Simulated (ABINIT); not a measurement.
# Si: electron bands

Si, hexagonal, space group P6₃/mmc (No. 194), a = 3.831 Å and c = 6.333 Å. These bands were calculated in ABINIT with the LDA functional (a plane-wave cutoff of 327 eV). Dots are the computed points. Zero is the top of the valence band.

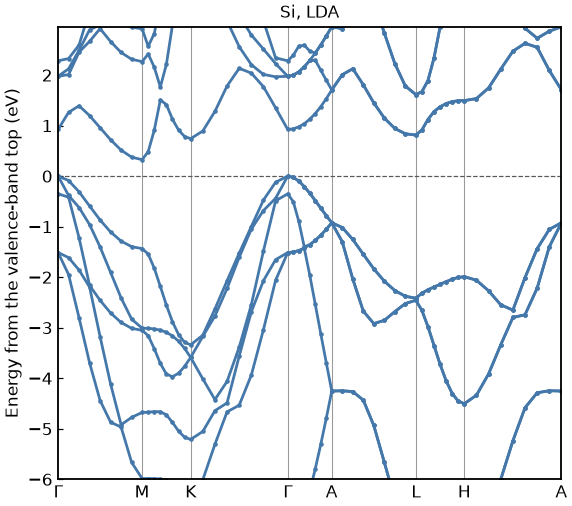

On the lines shown, the highest filled state is at Γ, the lowest empty one at M. The gap between them is 0.33 eV and indirect; the smallest vertical gap is 0.92 eV, at Γ. LDA as a rule gives too small a gap, so the measured one is probably larger. This is not the usual form of Si, which has the space group Fd3̄m.

Measured cost of this study's runs, whether or not they are used above (ABINIT, LDA, Si, 4 atoms, cutoff 12 Ha), all on 1 thread of Arm Neoverse V2, shared host:

| run | k-mesh | wall time |
| --- | --- | --- |
| SCF | 6×6×4 | 6 s |
| bands | – | 11 s |

Each time is that of one step. Some steps read the files of earlier runs, which need not all be listed here.
